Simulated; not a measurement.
Single-point calculation of CH4MgSe

CH4MgSe, computed with RHF-MP2, frozen core/def2-QZVPP.

The geometry comes from this level: PBE0-D4/def2-TZVP.

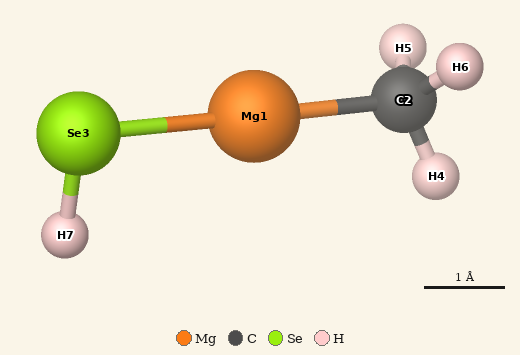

**Figure 1.** The structure (ball-and-stick view, seen at a tilt; atoms are numbered from 1 in the order of the input). Sticks mark near contacts.

**Results in brief**

```json
{"quantity": "outcome", "value": "converged"}
{"quantity": "total energy", "value": "−71859.2604 eV"}
{"quantity": "mean-field energy", "value": "−71831.6409 eV"}
{"quantity": "SCF solution under orbital rotations", "value": "stable"}
{"quantity": "hardware", "value": "4 threads of Arm Neoverse V1, 23 GiB of memory available, shared host"}
{"quantity": "wall time", "value": "7.5 s (CPU time 28 s)"}
{"quantity": "peak memory", "value": "1.1 GiB"}
```

**Input file**
```yaml
crystal:
  periodic: [false, false, false]
  atoms:
    - {symbol: Mg, position_ang: [0.434858, -0.379791, -0.672212]}
    - {symbol: C, position_ang: [0.140769, -1.200765, 1.209321]}
    - {symbol: Se, position_ang: [0.780067, 0.555289, -2.890176]}
    - {symbol: H, position_ang: [0.457047, -0.514697, 2.000910]}
    - {symbol: H, position_ang: [-0.913048, -1.437498, 1.383881]}
    - {symbol: H, position_ang: [0.709625, -2.127066, 1.335042]}
    - {symbol: H, position_ang: [0.791097, 1.904852, -2.303956]}
basis:
  gaussian: {orbitals: "def2-QZVPP.json"}
correlation: {method: mp2}
```

Run as:
```bash
dft run in.yaml --threads 4 --pin off --events-out ev --progress --plain --max-ram 9574MiB
```

**What the program printed**
```
Functional definition: HF
  name "HF"
  cite "Fock, Z. Phys. 61, 126 (1930) doi:10.1007/BF01340294"
  parent pbe
  exchange = exact_x
  correlation = 0
2041 factors; integrals over basis functions are off by at most 8.0e-4 eV
mean field evaluation 1: about -71829.0508 eV, gradient 3.0e1 eV
mean field evaluation 2: about -71829.0953 eV, gradient 3.0e1 eV
mean field evaluation 4: about -71831.6005 eV, gradient 2.6e0 eV
mean field evaluation 8: about -71831.6403 eV, gradient 2.7e-1 eV
mean field evaluation 16: about -71831.6409 eV, gradient 1.4e-6 eV
mean field -71831.64086826 eV, -2639.7641126737 hartree, gradient 1.4e-6 eV, S^2 0.000000; 0 other end points of the search recorded, 0 dependent functions left out
11 core orbitals not correlated: weight in the atoms' cores, before any rotation towards them, 1.000 or more for the frozen orbitals, at most 0.000 for the correlated occupied ones
reference -71831.64086826 eV, -2639.7641126737 hartree; 17, 17 occupied and 301, 301 virtual orbitals, 2041 factors
second order -27.61948648 eV of doubles, -0.00000000 eV of singles
Total energy: -71859.26035474 eV, -2640.7791100805 hartree
```
